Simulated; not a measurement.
# NaS seen along its three axes

NaS in the hexagonal space group P6₃/mmc; a = 4.511 Å and c = 10.299 Å. Cell and atoms were relaxed with PBE.

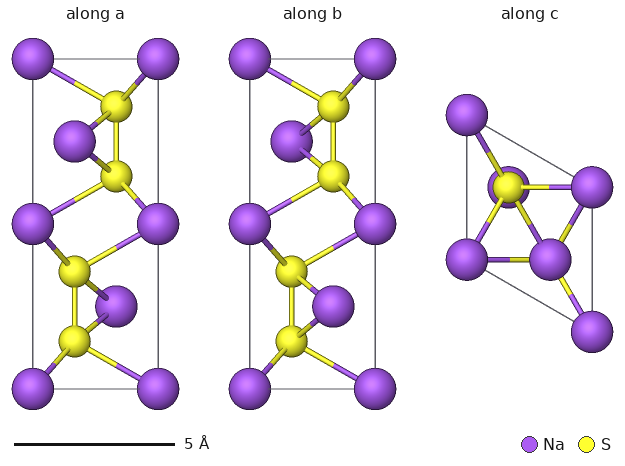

Down c the outline of the cell is a rhombus with angles of 60° and 120°, 4.51 Å on a side. The other two views show the cell's height c = 10.30 Å.

Atoms that lie behind one another merge in such a view: the 18 balls drawn show at 12 places down a, 12 places down b and 6 places down c.

The run says nothing on whether this crystal structure is the stable one.

Measured cost: 23 s on 1 thread of Arm Neoverse V1, shared host (cell relaxation, PBE, NaS, 8 atoms, k-mesh 7×7×3, cutoff 420 eV).
